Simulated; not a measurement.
## Single-point calculation of NbAs2

System: NbAs2 (C2, 6 atoms in the cell).
Method: DFT r2SCAN, scalar-relativistic, plane waves, PAW, no spin polarisation.

The structure derives from an entry of the Crystallography Open Database. Figures and captions count atoms from 1; the log counts them from 0 in places.

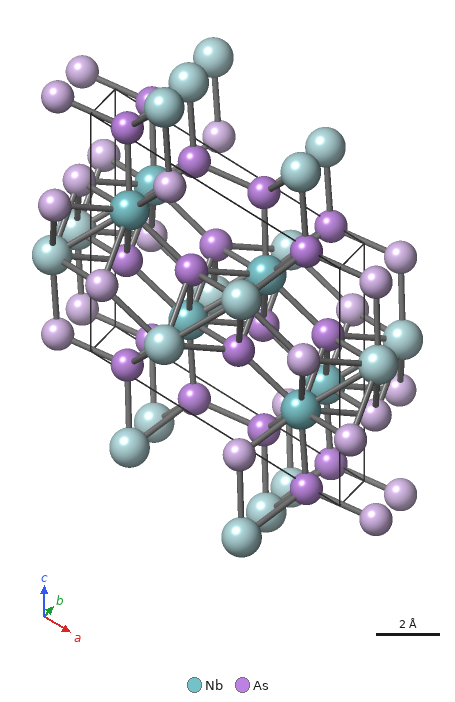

**Figure 1.** The structure as given in the input (ball-and-stick view of the cell 2 times as large as that of the calculation, set on its symmetry axes, seen slightly off an axis; neighbours outside the cell are drawn fainter).

## The input
```yaml
crystal:
  lattice:
    - [4.6785002311, -1.6911500835, 0.0]
    - [4.6785002311, 1.6911500835, 0.0]
    - [-3.8322301893, 0.0, 6.784490335]
  atoms:
    - { symbol: Nb, position: [0.8444, 0.8444, 0.3044] }
    - { symbol: Nb, position: [0.1556, 0.1556, 0.6956] }
    - { symbol: As, position: [0.0729, 0.2069, 0.0257] }
    - { symbol: As, position: [0.7931, 0.9271, 0.9743] }
    - { symbol: As, position: [0.6068, 0.5828, 0.3928] }
    - { symbol: As, position: [0.4172, 0.3932, 0.6072] }
basis:
  ecutwfc: 500
  ecutrho_ratio: 4
kpoints:
  mp_grid: { grid: [10, 10, 4] }
hamiltonian:
  xc: r2scan
scf:
  occupations: { method: gaussian, width: 0.05 }
output:
  forces: true
  stress: true
  eigenvalues: true
```

Machine: 8 threads of Arm Neoverse V2, 24 GiB of memory available, shared host.

Launch command:
```bash
dft run input.yaml --threads 8 --pin off --max-ram 15360MiB --backend cpu --events-out ev --progress --plain --runs-dir out
```

## What the program printed
```
Engine: dft, aarch64-unknown-linux-gnu
Pseudopotentials: kind: paw
Pseudopotential: Nb, paw, valence charge 13, recommended cutoff 500 eV (meta_gga), Nb.paw
Pseudopotential: As, paw, valence charge 15, recommended cutoff 500 eV (meta_gga), As.paw
Functional definition: r2SCAN
  parameter k0 = 0.174
  parameter k1 = 0.065
  parameter a1 = 4.9479
  exchange = r2scan_x(k0 = k0, k1 = k1, a1 = a1)
  correlation = r2scan_c
Crystal: 6 atoms, lattice volume = 107.358 Å³
Basis set: ecut = 500 eV, 2703 PW (Γ), exchange–correlation on 160×160×240 points (64 copies of the dense FFT grid, shifted against one another)
Bands: 52, of which v1, the nominal top of the filled ones, is band 43 counted from 1 (42 counted from 0)
Symmetry: 2 space group operations
Space group: C2 (ITA 5), of the structure as read, at distance tolerance 4.8e-5 Å
k-points: 117 of 400 (time reversal used)
Non-local potential: Nb, projectors of the file, l = 0: 3, l = 1: 2, l = 2: 2, l = 3: 1
Non-local potential: As, projectors of the file, l = 0: 2, l = 1: 2, l = 2: 3, l = 3: 1
PAW form: soft (Blöchl's): semilocal exchange-correlation on the pseudo side does not see the compensation charge
PAW frozen core: Nb, regenerated for the run's functional (the file was generated under x = pbe(κ = 0.804, μ = 0.2195149727645171), c = pbe(β = 0.06672455060314922))
PAW frozen core: As, regenerated for the run's functional (the file was generated under x = pbe(κ = 0.804, μ = 0.2195149727645171), c = pbe(β = 0.06672455060314922))
PAW one-centre angular grid: Nb, 590 points (default); XC on 160 Gauss nodes
PAW one-centre angular grid: As, 590 points (default); XC on 160 Gauss nodes
Initial density: superposition of atomic densities (neutral atoms: chi_scale 0, normalization atom), corrected by the library's trained network
Initial wavefunctions: pseudopotential atomic-orbital guess
Functional: x = r2scan, c = r2scan; τ floored in thin density (d = 2e-4 eV/Å³)
SCF iter   1: F=—  HF=-28588.904287 eV  |F-HF|=—  |Δ(HF+E_count)|=         —  Δρ=1.25e-2  dr2=3.12e-1  dr2_τ=4.35e-2  ethr=1.77e-3  ⟨swp⟩=6.2  Hψ=20961  notcnv=0  defer=8
preconditioner: auto → Kerker (q_TF=auto, 2.629 Å⁻¹)  [metal: Δε(μ)=0.031 eV  Ē_g=8.259 eV  σ=0.050 eV  W_gap=0.32  n_scr=30 (ndim 8)  ℏωp=19.6 eV  f_vac=0.000  D(μ)=0.48/eV (n_scr^D=0)]
SCF iter   2: F=—  HF=-28588.935283 eV  |F-HF|=—  |Δ(HF+E_count)|=   3.10e-2  Δρ=5.12e-3  dr2=2.39e-2  dr2_τ=6.93e-3  ethr=3.62e-4  ⟨swp⟩=2.4  Hψ=10263  notcnv=0  defer=338
SCF iter   3: F=—  HF=-28588.941129 eV  |F-HF|=—  |Δ(HF+E_count)|=   5.85e-3  Δρ=2.57e-3  dr2=4.63e-3  dr2_τ=1.81e-4  ethr=2.77e-5  ⟨swp⟩=2.4  Hψ=8683  notcnv=0  defer=338
SCF iter   4: F=—  HF=-28588.943408 eV  |F-HF|=—  |Δ(HF+E_count)|=   2.28e-3  Δρ=7.71e-4  dr2=5.93e-4  dr2_τ=2.60e-5  ethr=5.38e-6  ⟨swp⟩=2.0  Hψ=7214  notcnv=0  defer=338
SCF iter   5: F=—  HF=-28588.943628 eV  |F-HF|=—  |Δ(HF+E_count)|=   2.20e-4  Δρ=2.15e-4  dr2=5.73e-5  dr2_τ=1.85e-6  ethr=6.89e-7  ⟨swp⟩=3.0  Hψ=10774  notcnv=0  defer=338
SCF iter   6: F=—  HF=-28588.943628 eV  |F-HF|=—  |Δ(HF+E_count)|=  3.67e-10  Δρ=5.85e-5  dr2=4.61e-6  dr2_τ=1.93e-7  ethr=6.66e-8  ⟨swp⟩=2.0  Hψ=7508  notcnv=0  defer=338
SCF iter   7: F=—  HF=-28588.943631 eV  |F-HF|=—  |Δ(HF+E_count)|=   2.27e-6  Δρ=1.26e-5  dr2=2.80e-7  dr2_τ=5.29e-9  ethr=5.36e-9  ⟨swp⟩=2.0  Hψ=8112  notcnv=0  defer=338
SCF iter   8: F=-28588.943631 eV  HF=-28588.943631 eV  |F-HF|=4.07e-8  |Δ(HF+E_count)|=   8.07e-8  Δρ=4.74e-6  dr2=2.86e-8  dr2_τ=1.05e-9  ethr=1.16e-10  ⟨swp⟩=9.0  Hψ=23502  notcnv=0
SCF 1 converged in 8 iterations: F = -28588.943631 eV  dr2 = 2.86e-8
  greatest PAW one-centre occupation: 1.000 electrons in one spin orbital (limit 2), on the Nb atom at site 1 (counted from 0), in its partial waves of l = 0
SCF converged after 8 iterations
Free energy (F): -28588.943631 eV
Harris-Foulkes:  -28588.943631 eV  (|F-HF|=4.07e-8)
Internal energy: -28588.942993 eV  (E = F + TS)
E sigma→0 (E₀):  -28588.943312 eV
Entropy (-TS):   -0.000638 eV (-0.106 meV/atom)
Fermi energy:    14.770799 eV
--- Per-component energies (eV) ---
  E_band       = -954.495206
  E_kinetic    = 1205.679079
  E_local      = -7353.976965  (includes V_loc(G=0)·N_el)
  E_nonlocal   = -2441.388065
  E_hartree    = 3870.722365
  E_xc         = -640.258193
  E_vxc        = -816.063872  (∫ρ·V_xc dr)
  E_paw        = -13572.111973  (= ΣΔE_a)
  E_vpaw       = 662.754776  (= ΣTr[D̂ρ^β])
  E_aug_tail   = -0.000015  (compensation charges beyond the density's cutoff)
  E_vtau       = 47.057248  (kinetic-family band-sum trace: ∫τ·v_τ [+ j·A + Jᵃ·Aᵃ] dr)
  E_ewald      = -9651.394732
  E_core_change = -6.214492  (= ΣΔE_core)
  E_smearing   = -0.000638  (= −TS)
  E_closure    = 0.000000  (closes the sum)
  Σ components = -28588.943631   (vs F -28588.943631, Δ=0.00e0)
--- Forces (eV/Å), atoms counted from 1 ---
  atom   1  Nb    -0.16492747     0.71598151     0.11411570
  atom   2  Nb     0.16492747     0.71598151    -0.11411570
  atom   3  As    -0.16765513    -1.08529507    -0.03216326
  atom   4  As     0.16765513    -1.08529507     0.03216326
  atom   5  As     0.02718521     0.36930685     0.09138280
  atom   6  As    -0.02718521     0.36930685    -0.09138280
  max |Σ_I F_I| component: 1.34e-5 eV/Å
--- Stress (GPa, compression-positive) ---
        2.006102      -0.000000       0.515856
       -0.000000       3.416490      -0.000000
        0.515856      -0.000000       4.708227
  P = ⅓ Tr σ = 3.3769 GPa (33.769 kbar)
--- Band table (eV; the first three rows and the last of 117) ---
  k-point 0: bands = ["-42.1402", "-42.1057", "-21.7644", "-21.7010", "-21.7006", "-21.6789", "-21.6506", "-21.6090", "-21.6017", "-21.6011", "-21.5958", "-21.5663", "-21.3768", "-21.3629", "-21.3598", "-21.3554", "-21.3448", "-21.3366", "-21.3316", "-21.3308", "-21.3257", "-21.3100", "-17.7069", "-17.5500", "-17.5197", "-17.4220", "-17.3920", "-17.3348", "0.1898", "2.2227", "4.0848", "5.8049", "8.3739", "9.3271", "9.7678", "11.8516", "12.5291", "12.6115", "12.8377", "12.9019", "13.4895", "13.8480", "14.4646", "15.5698", "16.1274", "16.6596", "17.4730", "17.8815", "18.5323", "18.6667", "19.4283", "19.7498"]
  k-point 1: bands = ["-42.1399", "-42.1059", "-21.7644", "-21.7010", "-21.7006", "-21.6790", "-21.6506", "-21.6090", "-21.6017", "-21.6011", "-21.5957", "-21.5662", "-21.3768", "-21.3629", "-21.3598", "-21.3554", "-21.3448", "-21.3366", "-21.3315", "-21.3308", "-21.3257", "-21.3100", "-17.6966", "-17.5560", "-17.5169", "-17.4235", "-17.3910", "-17.3418", "0.3594", "1.8326", "4.2656", "5.8060", "8.5682", "9.5757", "9.7905", "11.8523", "11.9886", "12.4435", "12.9134", "13.0219", "13.4433", "13.9348", "14.1414", "15.7091", "16.3310", "16.4488", "17.4210", "17.6517", "18.4872", "18.7192", "19.6143", "19.7020"]
  k-point 2: bands = ["-42.1397", "-42.1061", "-21.7644", "-21.7010", "-21.7006", "-21.6791", "-21.6507", "-21.6090", "-21.6016", "-21.6012", "-21.5957", "-21.5662", "-21.3767", "-21.3629", "-21.3598", "-21.3554", "-21.3448", "-21.3366", "-21.3315", "-21.3309", "-21.3257", "-21.3101", "-17.6851", "-17.5627", "-17.5144", "-17.4248", "-17.3904", "-17.3488", "0.6381", "1.3788", "4.3961", "5.8031", "8.9293", "9.4605", "10.2028", "11.1251", "12.3682", "12.3742", "12.6991", "12.8637", "13.3190", "13.9028", "14.5412", "14.9576", "16.8234", "17.0765", "17.1102", "17.2044", "18.3537", "18.6257", "19.5877", "19.7116"]
  k-point 116: bands = ["-42.1396", "-42.1058", "-21.7745", "-21.7419", "-21.6692", "-21.6551", "-21.6382", "-21.6275", "-21.6057", "-21.5972", "-21.5834", "-21.5755", "-21.3730", "-21.3651", "-21.3600", "-21.3562", "-21.3429", "-21.3380", "-21.3378", "-21.3303", "-21.3206", "-21.3091", "-17.7052", "-17.5772", "-17.5123", "-17.4264", "-17.3926", "-17.3363", "1.9164", "1.9416", "3.2284", "3.5066", "8.7919", "8.9380", "12.0955", "12.5916", "12.6441", "12.8312", "12.9371", "13.6007", "13.8533", "13.9088", "14.8348", "15.3699", "15.9607", "16.1647", "16.8228", "17.3464", "17.8804", "18.4667", "18.7372", "19.3475"]
```

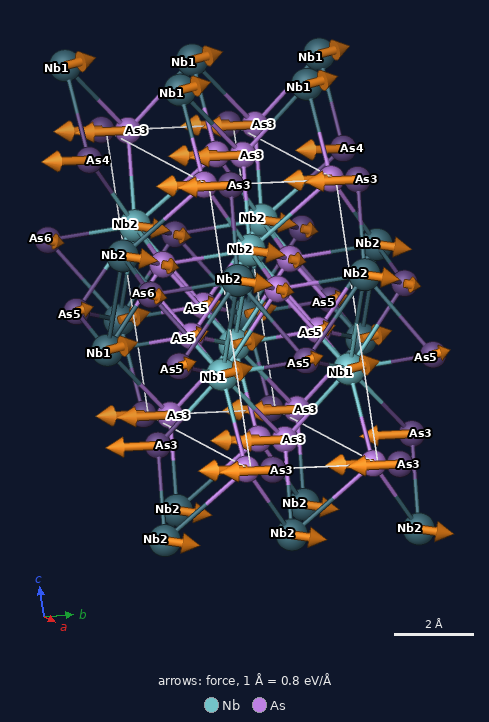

**Figure 2.** Forces on the atoms as orange arrows (ball-and-stick view of the cell 2 times as large as that of the calculation, set on its symmetry axes, seen slightly off an axis; neighbours outside the cell are drawn fainter; atoms are numbered from 1 in the order of the input). The largest act on As3, As4 (1.10 eV/Å); Nb1, Nb2 (0.74 eV/Å); As5, As6 (0.38 eV/Å). The geometry is not a stationary point of this energy.

## Key numbers

| quantity | value |
| --- | --- |
| outcome | converged |
| space group (tolerance 0.01 Å) | C2 (5) |
| electrons treated | 86 |
| free energy | −28588.9436 eV |
| Fermi energy | 14.771 eV |
| gap on the k-point mesh | none (metallic) |
| pressure | 3.38 GPa |
| largest force (length of the vector) | 1.099 eV/Å |
| wall time | 13 s (CPU time 98 s) |
| peak memory | 1.2 GiB |
